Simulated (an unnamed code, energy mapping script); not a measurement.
# MnS2 monolayer: J from the energies of magnetic orders

Wanted: the magnetic order of MnS2 monolayer, its couplings and an estimate of its ordering temperature, by PBE+U with a computed U.

Calculated with the unnamed code; PBE with U on Mn d by linear response, ortho-atomic projectors; plane waves, U on orthogonalised atomic orbitals unless named otherwise, collinear spin, no spin–orbit coupling.

## 1. Starting point

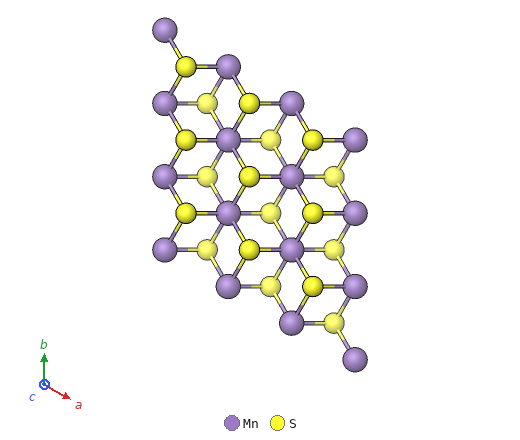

The cell as given, from above (manganese light purple, sulfur yellow). 3×3×1 cells are drawn. Some periodic images of atoms are drawn too.

The cell holds 3 atoms: 1 Mn and 2 S. Its edges and angles: a = 3.362 Å, b = 3.362 Å, c = 17.614 Å, α = 90.0°, β = 90.0°, γ = 120.0°. It derives from MnS2. one layer cut from the bulk crystal, unrelaxed, 15 A of vacuum. Vacuum lies along c.

Coordinates:

```cif
data_structure
_symmetry_space_group_name_H-M 'P 1'
_symmetry_Int_Tables_number 1
_cell_length_a 3.3622
_cell_length_b 3.3622
_cell_length_c 17.6141
_cell_angle_alpha 90.000
_cell_angle_beta 90.000
_cell_angle_gamma 120.000
_cell_volume 172.44
loop_
_atom_site_label
_atom_site_type_symbol
_atom_site_fract_x
_atom_site_fract_y
_atom_site_fract_z
_atom_site_occupancy
Mn1 Mn 0.00000 0.00000 0.50000 1
S2 S 0.33333 0.66667 0.57420 1
S3 S 0.66667 0.33333 0.42579 1
```

The cell comes from a database of computed structures, and need not be the one that the compound takes in experiment.

With a computed U no number in the result is fitted to experiment, though U carries the errors of its own one-shot run.

## 2. U by linear response

A small shift of the shell's potential moves charge, once with all else frozen (χ₀) and once with the crystal screening it (χ); U is the difference of their inverses, taken as matrices. The response is summed over a mesh of wavevectors, so that a shifted site feels less of its own images.

The input, input.yaml:

```yaml
crystal:
  lattice:
    - [3.362157862, 0.0, 0.0]
    - [-3.362157862, 5.82342824, 0.0]
    - [0.0, 0.0, 17.614128]
  atoms:
    - { symbol: Mn, position: [0.0, 0.0, 0.5], spin: 4.5 }
    - { symbol: Mn, position: [0.0, 0.5, 0.5], spin: -4.5 }
    - { symbol: S, position: [0.333333333, 0.333333334, 0.574205] }
    - { symbol: S, position: [0.333333333, 0.833333333, 0.574205] }
    - { symbol: S, position: [0.666666667, 0.166666666, 0.425795] }
    - { symbol: S, position: [0.666666667, 0.666666667, 0.425795] }
magnetization:
  spin_polarized: true
kpoints:
  mp_grid: { grid: [8, 4, 1] }
hamiltonian:
  xc: pbe
  hubbard:
    sites: [{ species: Mn, l: d, u_eff: linear-response }]
    projectors: ortho-atomic
    lr: { qmesh: [2, 1, 1], qmesh_shift: [0.5, 0.5, 0.0] }
scf:
  occupations: { method: fermi_dirac, width: 0.05 }
output:
  eigenvalues: true
```

Launch:

```sh
dft run input.yaml --threads 4 --pin off --max-ram 8192MiB --backend cpu --events-out ev --progress --plain --runs-dir out
```

Numbers of over 12 decimals in the logs are rounded to 6 here.

What it wrote:

```text
Engine: dft, aarch64-unknown-linux-gnu
Pseudopotentials: kind: paw
Pseudopotential: Mn, paw, valence charge 15, recommended cutoff 420 eV (normal), Mn.paw
Pseudopotential: S, paw, valence charge 6, recommended cutoff 420 eV (normal), S.paw
Functional definition: PBE
  parameter kappa = 0.804
  parameter beta = 0.066725
  exchange = pbe_x(kappa = kappa, mu = beta*pi^2/3)
  correlation = pbe_c(beta = beta)
davidson cushion auto → off  (block headroom 11 ≥ Hubbard manifold empty extent 5; pin scf.eigensolver.cushion to override)
LR-U cycle 1: input U_eff = [0.000, 0.000] eV
Crystal: 6 atoms, lattice volume = 344.872 Å³
Basis set: ecut = 420 eV, 6743 PW (Γ)
Bands: 38, of which v1, the nominal top of the filled ones, is band 27 counted from 1 (26 counted from 0)
Symmetry: 4 space group operations
Space group: P2/m (ITA 10), of the structure as read, at distance tolerance 7.0e-5 Å
Magnetic group: BNS 10.49 (UNI 56), of the structure as read, at distance tolerance 7.0e-5 Å
k-points: 13 of 32
Non-local potential: Mn, projectors of the file, l = 0: 3, l = 1: 2, l = 2: 3, l = 3: 1
Non-local potential: S, projectors of the file, l = 0: 2, l = 1: 2, l = 2: 2
PAW form: soft (Blöchl's): semilocal exchange-correlation on the pseudo side does not see the compensation charge
PAW one-centre angular grid: Mn, 590 points (default); XC on 64 Gauss nodes
PAW one-centre angular grid: S, 110 points (default); XC on 64 Gauss nodes
Initial density: superposition of atomic densities (neutral atoms: chi_scale 0, normalization atom)
Starting moments: Σ|m| = 9 μB on 2 of 6 sites
Starting magnetic order: antiferromagnet; a translation exchanges its spin sublattices: spin-degenerate at every k-point
Initial wavefunctions: pseudopotential atomic-orbital guess
Functional: x = pbe(κ = 0.804, μ = 0.219515), c = pbe(β = 0.066725)
the translation (0, 0.5, 0) carries every atom to within crystal.symmetry.tolerance of an atom of its element with the starting moment reversed, but both spin channels are solved: the dense FFT box has an odd point count along it
iter 1 solved again at ethr=3.23e-3 eV; its pass at ethr=1.00e-1 eV (dr2=1.75e0 eV) is discarded
SCF iter   1: F=—  HF=-11408.080428 eV  |F-HF|=—  |Δ(HF+E_count)|=         —  Δρ=3.38e-2 (↑3.38e-2 ↓3.38e-2)  dr2=1.79e0  dr2_m=3.21e0  M=0.000 μB ∫|m|=7.270 μB  β_m=0.30  ethr=3.23e-3  ⟨swp⟩=9.4  Hψ=5810  notcnv=0
preconditioner: auto → Resta (q_TF=auto, 2.003 Å⁻¹)  ε∞=3.0  [insulator: Δε(μ)=0.196 eV  Ē_g=8.804 eV  σ=0.050 eV  W_gap=0.74  n_scr=38 (ndim 8)  ℏωp=12.3 eV  f_vac=0.643  D(μ)=0.79/eV (n_scr^D=2)  ε∞_Penn≈3.0  vacuum switching on, ρ_ref=5.6e-3 e/Å³]
spin=Collinear: Resta preconditioning applied to the charge; magnetization (m = ρ↑ − ρ↓) channel mixes plain (no charge-response kernel on spin).
SCF iter   2: F=—  HF=-11408.552090 eV  |F-HF|=—  |Δ(HF+E_count)|=   4.72e-1  Δρ=2.48e-2 (↑2.48e-2 ↓2.48e-2)  dr2=1.14e0  dr2_m=1.79e0  M=0.000 μB ∫|m|=7.096 μB  β_m=0.30  ethr=3.23e-3  ⟨swp⟩=4.0  Hψ=2150  notcnv=0  defer=11
SCF iter   3: F=—  HF=-11408.843252 eV  |F-HF|=—  |Δ(HF+E_count)|=   2.91e-1  Δρ=1.99e-2 (↑1.99e-2 ↓1.99e-2)  dr2=5.26e-1  dr2_m=1.11e0  M=-0.000 μB ∫|m|=7.033 μB  β_m=0.30  ethr=2.12e-3  ⟨swp⟩=4.7  Hψ=2211  notcnv=0  defer=14
iter 4 solved again at ethr=7.52e-5 eV; its pass at ethr=9.74e-4 eV (dr2=4.06e-2 eV) is discarded
SCF iter   4: F=—  HF=-11408.986517 eV  |F-HF|=—  |Δ(HF+E_count)|=   1.43e-1  Δρ=1.42e-2 (↑1.42e-2 ↓1.42e-2)  dr2=4.20e-2  dr2_m=6.26e-1  M=-0.000 μB ∫|m|=6.936 μB  β_m=0.30  ethr=7.52e-5  ⟨swp⟩=4.2  Hψ=4887  notcnv=0  defer=17
SCF iter   5: F=—  HF=-11409.118749 eV  |F-HF|=—  |Δ(HF+E_count)|=   1.32e-1  Δρ=1.15e-2 (↑1.15e-2 ↓1.15e-2)  dr2=5.14e-2  dr2_m=4.12e-1  M=-0.000 μB ∫|m|=6.842 μB  β_m=0.30  ethr=7.52e-5  ⟨swp⟩=4.7  Hψ=3137  notcnv=0  defer=11
[...]
spin-set hold released at iteration 9 (site moments contracting): the magnetisation degrees of freedom join the quasi-Newton model from the next iteration; the mixer history was flushed
[...]
SCF 1 converged in 24 iterations: F = -11409.282742 eV  dr2 = 1.88e-12
[...]
LR-U reference ψ shed before the perturbed-orbit SCFs — 0.10 GiB of wavefunction and exchange-operator storage released
NSCF: frozen V_eff on 13 k-points
the translation (0, 0.5, 0) carries every atom to within crystal.symmetry.tolerance of an atom of its element with the starting moment reversed, but both spin channels are solved: the SCF whose density it solves on was not solved under it
NSCF: frozen V_eff on 64 k-points
the translation (0, 0.5, 0) carries every atom to within crystal.symmetry.tolerance of an atom of its element with the starting moment reversed, but both spin channels are solved: the SCF whose density it solves on was not solved under it
DFPT response loops at q = (0.25, -0.5, 0) (fractional): preconditioner auto → none (partly filled bands, converged f_vac=0.653); β = 0.30; Broyden in place of MSR1
LR-U cycle 1: largest |computed − input| of the U and V asked for = 5.1145 eV
LR-U result after 1 cycle(s), on the 2×1×1 q mesh at shift [0.5, 0.5, 0]:
  orbit [0]: n₀ = 5.5998, χ₀ = -0.6659 eV⁻¹, χ = -0.1511 eV⁻¹, U = 5.114 eV, projected Ū = 5.114 eV over the magnetic orbit of site 0 (written back: yes)
  orbit [1]: n₀ = 5.5998, χ₀ = -0.6659 eV⁻¹, χ = -0.1511 eV⁻¹, U = 5.114 eV, projected Ū = 5.114 eV over the magnetic orbit of site 0 (written back: yes)
  q = [0.2500, -0.5000, 0.0000], weight 1.0000: sites [0] shifted on 32 pairs of k-points with 38 bands, 9 passes, the loops' stops and last bands leave some 8.5e-5 eV⁻¹ in χ
the translation (0, 0.5, 0) carries every atom to within crystal.symmetry.tolerance of an atom of its element with the starting moment reversed, but both spin channels are solved: the dense FFT box has an odd point count along it
[...]
spin=Collinear: Resta preconditioning applied to the charge; magnetization (m = ρ↑ − ρ↓) channel mixes plain (no charge-response kernel on spin).
[...]
spin-set hold released at iteration 15 (site moments contracting): the magnetisation degrees of freedom join the quasi-Newton model from the next iteration; the mixer history was flushed
[...]
SCF 2 converged in 23 iterations: F = -11403.310588 eV  dr2 = 1.44e-9
[...]
SCF converged after 23 iterations
Magnetization: 0.0000 μB (27.0000 up, 27.0000 down)
Absolute magnetization: 8.6554 μB (∫|ρ↑−ρ↓|, with the PAW one-centre terms)
Spin contamination: 3.9085 ħ² per cell (⟨S²⟩ above its minimum at these occupations)
Per-site moments (μB) at R_I (Å): [(3.449609, 0.965323), (-3.449607, 0.965323), (0.091716, 0.965323), (-0.091715, 0.965323), (-0.091715, 0.965323), (0.091716, 0.965323)]
Free energy (F): -11403.310588 eV
Harris-Foulkes:  -11403.310588 eV  (|F-HF|=2.91e-9)
Internal energy: -11403.297451 eV  (E = F + TS)
E sigma→0 (E₀):  -11403.304020 eV
Entropy (-TS):   -0.013137 eV (-2.189 meV/atom)
Fermi energy:    -1.513446 eV
--- Per-component energies (eV) ---
  E_band       = -1193.201767
  E_kinetic    = 1029.825824
  E_local      = -30623.684904  (includes V_loc(G=0)·N_el)
  E_nonlocal   = 602.755636
  E_hartree    = 14535.204286
  E_xc         = -614.395603
  E_vxc        = -638.675905  (∫ρ·V_xc dr)
  E_hubbard    = 4.855664  (on-site DFT+U / exact-exchange correction)
  E_vhub       = -18.145341  (the Hubbard potential's part of the band-sum identity)
  E_paw        = -5001.936373  (= ΣΔE_a)
  E_vpaw       = -615.686009  (= ΣTr[D̂ρ^β])
  E_aug_tail   = -0.000012  (compensation charges beyond the density's cutoff)
  E_ewald      = 8664.078031
  E_smearing   = -0.013137  (= −TS)
  E_closure    = 0.000000  (closes the sum)
  Σ components = -11403.310588   (vs F -11403.310588, Δ=0.00e0)
--- Band table (eV; the first three rows and the last of 26) ---
  k-point 0 ↑: bands = [... 23 lower, -3.3696, -2.6533, -1.4845, -1.4771, -0.4233, -0.2624, 0.8186, 1.8324, ... 7 higher]
  k-point 1 ↑: bands = [... 23 lower, -3.0268, -2.4746, -2.2935, -1.8241, -0.6934, -0.2189, 0.8176, 1.8372, ... 7 higher]
  k-point 2 ↑: bands = [... 23 lower, -2.5823, -2.5110, -2.3745, -2.2320, -1.2905, -0.0583, 0.8105, 1.5030, ... 7 higher]
  k-point 12 ↓: bands = [... 23 lower, -4.1012, -4.0079, -3.1102, -3.1028, -1.3674, -0.4769, 1.0231, 1.5952, ... 7 higher]
Occupation matrices written to <dir>
```

Run time: 66 s. Hardware: 4 threads of Arm Neoverse V2, shared host; peak memory 1.9 GiB.

The column dr2 measures how far the density is from self-consistency, as an energy; F and HF (Harris–Foulkes) agree once it is small.

Site by site:

```tsv
site	electrons	χ₀ (1/eV)	χ (1/eV)	U (eV)
Mn1	5.600	-0.6659	-0.1511	5.11
Mn2	5.600	-0.6659	-0.1511	5.11
```

For Mn1 the on-site elements alone give 1/χ₀ − 1/χ = 5.11 eV, the inverses of the full matrices 5.11 eV, and the program reports 5.11 eV. The state, moments and gap printed next belong to the closing SCF at this U.

The mean over each element's sites is typed into the runs below, where the first set of runs used U = 4 eV on Mn d, ortho-atomic projectors.

## 3. A run to fix the orbital filling

A corrected shell can settle in several orbital fillings. One parallel run, with an occupation width a fifth wider than the orders use, therefore is to supply the occupation matrices. All orders start from them.

The input, input.yaml:

```yaml
crystal:
  lattice:
    - [3.362157862, 0.0, 0.0]
    - [-1.681078931, 2.91171412, 0.0]
    - [0.0, 0.0, 17.614128]
  atoms:
    - { symbol: Mn, position: [0.0, 0.0, 0.5], spin: 4.5 }
    - { symbol: S, position: [0.333333333, 0.666666667, 0.574205] }
    - { symbol: S, position: [0.666666667, 0.333333333, 0.425795] }
magnetization:
  spin_polarized: true
kpoints:
  mp_grid: { grid: [9, 9, 1] }
hamiltonian:
  xc: pbe
  hubbard:
    sites: [{ species: Mn, l: d, u_eff: 5.11 }]
    projectors: ortho-atomic
scf:
  occupations: { method: fermi_dirac, width: 0.06 }
output:
  eigenvalues: true
```

What it wrote:

```text
[...]
Crystal: 3 atoms, lattice volume = 172.436 Å³
Basis set: ecut = 420 eV, 3383 PW (Γ)
Bands: 20, of which v1, the nominal top of the filled ones, is band 14 counted from 1 (13 counted from 0)
Symmetry: 12 space group operations
[...]
k-points: 12 of 81
[...]
Starting moments: Σ|m| = 4.5 μB on 1 of 3 sites
[...]
SCF iter   1: F=—  HF=-5701.034831 eV  |F-HF|=—  |Δ(HF+E_count)|=         —  Δρ=1.93e-2 (↑1.83e-2 ↓1.93e-2)  dr2=8.39e-1  dr2_m=3.91e-1  M=3.073 μB ∫|m|=4.913 μB  β_m=0.30  ethr=3.10e-3  ⟨swp⟩=9.5  Hψ=3191  notcnv=0
[...]
SCF iter  22: F=-5701.757240 eV  HF=-5701.757240 eV  |F-HF|=9.60e-9  |Δ(HF+E_count)|=   6.13e-7  Δρ=3.00e-6 (↑2.50e-6 ↓3.00e-6)  dr2=3.29e-8  dr2_m=1.03e-8  M=3.000 μB ∫|m|=4.658 μB  ethr=3.70e-10  ⟨swp⟩=8.2  Hψ=2124  notcnv=0
SCF 1 converged in 22 iterations: F = -5701.757240 eV  dr2 = 3.29e-8
[...]
Symmetry: 4 space group operations
k-points: 25 of 81
[...]
Starting moments: Σ|m| = 4.5 μB on 1 of 3 sites; this step starts from the density that it was given
[...]
SCF 2 converged in 6 iterations: F = -5701.757240 eV  dr2 = 7.76e-9
[...]
SCF 3 converged in 7 iterations: F = -5701.757240 eV  dr2 = 2.18e-9
an SCF from another whole filling of 1 corrected shell (1 electron), with 8 of the crystal's symmetry operations given up (25 k-points in place of 12), reached no lower state that the run goes on to. This is no proof of a minimum. Whole fillings of corrected shells: 2 of 2 tried, 0 with no close
SCF converged after 22 iterations
Magnetization: 3.0004 μB (15.0002 up, 11.9998 down)
Absolute magnetization: 4.6569 μB (∫|ρ↑−ρ↓|, with the PAW one-centre terms)
[...]
Per-site moments (μB) at R_I (Å): [(3.536281, 0.965323), (-0.298459, 0.965323), (-0.298459, 0.965323)]
Free energy (F): -5701.757240 eV
[...]
Internal energy: -5701.748831 eV  (E = F + TS)
E sigma→0 (E₀):  -5701.753035 eV
Entropy (-TS):   -0.008409 eV (-2.803 meV/atom)
Fermi energy:    -1.342402 eV
[...]
--- Band table (eV; the first three rows and the last of 24) ---
  k-point 0 ↑: bands = [... 10 lower, -6.6636, -4.2544, -2.4402, -1.2585, -1.2585, 0.2875, 0.2875, 3.7371, ... 2 higher]
  k-point 1 ↑: bands = [... 10 lower, -6.6706, -4.3060, -2.2645, -1.8690, -1.4399, -0.3939, 0.1809, 3.9886, ... 2 higher]
  k-point 2 ↑: bands = [... 10 lower, -6.6967, -4.5195, -3.0867, -2.1263, -1.9697, -1.2310, 0.0376, 4.5737, ... 2 higher]
  k-point 11 ↓: bands = [... 10 lower, -3.6565, -3.6565, 1.5612, 1.5612, 1.6518, 2.1365, 2.1365, 5.9501, ... 2 higher]
Occupation matrices written to <dir>
```

It took 20 s on 4 threads; peak memory 0.69 GiB; 77 s of CPU time.

Numbers from this step:

| Item | Value |
| --- | --- |
| final state | ferromagnetic |
| electrons in the corrected shells | 5.429 e |
| largest moment | 3.536 μB |

## 4. Parallel start in cell A (6 atoms)

Each cell gets its own parallel run on the same mesh, so that most of the mesh error cancels in the differences.

The input, input.yaml:

```yaml
crystal:
  lattice:
    - [3.362157862, 0.0, 0.0]
    - [-3.362157862, 5.82342824, 0.0]
    - [0.0, 0.0, 17.614128]
  atoms:
    - { symbol: Mn, position: [0.0, 0.0, 0.5], spin: 4.5 }
    - { symbol: Mn, position: [0.0, 0.5, 0.5], spin: 4.5 }
    - { symbol: S, position: [0.333333333, 0.333333334, 0.574205] }
    - { symbol: S, position: [0.333333333, 0.833333333, 0.574205] }
    - { symbol: S, position: [0.666666667, 0.166666666, 0.425795] }
    - { symbol: S, position: [0.666666667, 0.666666667, 0.425795] }
magnetization:
  spin_polarized: true
kpoints:
  mp_grid: { grid: [10, 5, 1] }
hamiltonian:
  xc: pbe
  hubbard:
    sites:
      - { species: Mn, l: d, u_eff: 5.11 }
      - { site: 0, l: d, u_eff: 5.11, starting_ns: [{ spin: up, occupation_matrix: mn1_major }, { spin: down, occupation_matrix: mn1_minor }] }
      - { site: 1, l: d, u_eff: 5.11, starting_ns: [{ spin: up, occupation_matrix: mn1_major }, { spin: down, occupation_matrix: mn1_minor }] }
    projectors: ortho-atomic
    occupation_matrices:
      mn1_major:
        matrix:
          - [0.992, 0.0, 0.0, 0.0, 0.0]
          - [0.0, 0.874, 0.0, 0.0, -0.082]
          - [0.0, 0.0, 0.874, -0.082, 0.0]
          - [0.0, 0.0, -0.082, 0.937, 0.0]
          - [0.0, -0.082, 0.0, 0.0, 0.937]
      mn1_minor:
        matrix:
          - [0.054, 0.0, 0.0, 0.0, 0.0]
          - [0.0, 0.232, 0.0, 0.0, 0.124]
          - [0.0, 0.0, 0.232, 0.124, 0.0]
          - [0.0, 0.0, 0.124, 0.148, 0.0]
          - [0.0, 0.124, 0.0, 0.0, 0.148]
scf:
  occupations: { method: fermi_dirac, width: 0.05 }
output:
  eigenvalues: true
```

What it wrote:

```text
[...]
Crystal: 6 atoms, lattice volume = 344.872 Å³
Basis set: ecut = 420 eV, 6743 PW (Γ)
Bands: 38, of which v1, the nominal top of the filled ones, is band 27 counted from 1 (26 counted from 0)
Symmetry: 8 space group operations
[...]
k-points: 18 of 50
[...]
Starting moments: Σ|m| = 9 μB on 2 of 6 sites
[...]
SCF iter  14: F=-11403.509289 eV  HF=-11403.509289 eV  |F-HF|=1.75e-8  |Δ(HF+E_count)|=   1.99e-6  Δρ=3.28e-6 (↑3.28e-6 ↓2.26e-6)  dr2=1.89e-8  dr2_m=2.02e-8  M=6.000 μB ∫|m|=9.293 μB  ethr=1.85e-10  ⟨swp⟩=10.8  Hψ=5548  notcnv=0
SCF 1 converged in 14 iterations: F = -11403.509289 eV  dr2 = 1.89e-8
[...]
SCF converged after 14 iterations
Magnetization: 6.0001 μB (30.0001 up, 23.9999 down)
Absolute magnetization: 9.2905 μB (∫|ρ↑−ρ↓|, with the PAW one-centre terms)
[...]
Per-site moments (μB) at R_I (Å): [(3.530459, 0.965323), (3.530459, 0.965323), (-0.295641, 0.965323), (-0.295641, 0.965323), (-0.295641, 0.965323), (-0.295641, 0.965323)]
Free energy (F): -11403.509289 eV
[...]
Internal energy: -11403.498396 eV  (E = F + TS)
E sigma→0 (E₀):  -11403.503842 eV
Entropy (-TS):   -0.010893 eV (-1.815 meV/atom)
Fermi energy:    -1.298883 eV
[...]
--- Specified on-site occupations, and those of the state reported ---
  electrons in the specified blocks: 10.8560 specified, 10.8583 found
  site 0 (l=d) ↑: largest change of an orbital's occupation 0.0012; electrons 4.6140 specified, 4.6116 found; spectral distance 0.0016
[...]
site 1 (l=d) ↓: largest change of an orbital's occupation 0.0012; electrons 0.8140 specified, 0.8175 found; spectral distance 0.0019
[...]
--- Band table (eV; the first three rows and the last of 36) ---
  k-point 0 ↑: bands = [... 23 lower, -4.8647, -4.2542, -3.3234, -3.2180, -2.4382, -1.2569, -1.2569, -0.4094, ... 7 higher]
  k-point 1 ↑: bands = [... 23 lower, -4.7476, -4.2949, -3.1738, -2.9888, -2.2887, -1.7687, -1.4035, -0.5614, ... 7 higher]
  k-point 2 ↑: bands = [... 23 lower, -4.4586, -3.8524, -2.8550, -2.6879, -2.4457, -2.0420, -1.8408, -1.1776, ... 7 higher]
  k-point 17 ↓: bands = [... 23 lower, -3.2147, 1.1445, 1.1445, 1.4435, 1.4435, 1.8978, 1.8978, 2.1696, ... 7 higher]
Occupation matrices written to <dir>
```

The job ended after 9.2 s (4 threads; peak memory 0.97 GiB).

Spin moment in the sphere by atom:

```tsv
atom	spin moment in the sphere (μB)
Mn1	3.53
Mn2	3.53
S3	-0.30
S4	-0.30
S5	-0.30
S6	-0.30
```

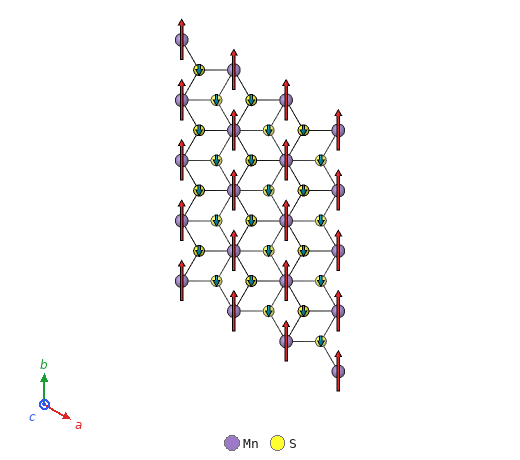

Spin moment in the sphere as arrows, the longest 3.53 μB. Up and down stand for the sign. Arrows give size and sign along the axis of quantisation, drawn up and down the page. Each arrow also spans its atom, so small moments look longer than they are. The two directions have two colours. 3×2×1 cells are drawn. Some periodic images of atoms are drawn too.

The run ends ferromagnetic.

[end of part 1 of 3]

[Logs and program files are shortened in this print: banners, set-up blocks, solver, clock and traceback lines can be left out without a mark of their own.]

[Logs are printed without paths, hosts, clocks, repeated set-up lines and the standing remarks that a program may print on its own settings, such as how far it seeks lower states.]

[Hosts, paths, dates, database ids (printed as entryN), source tags and the programs' standing remarks are cut or masked in the printed files.]

[Where a cell is said to come from a database of computed structures, the database is the Materials Project.]
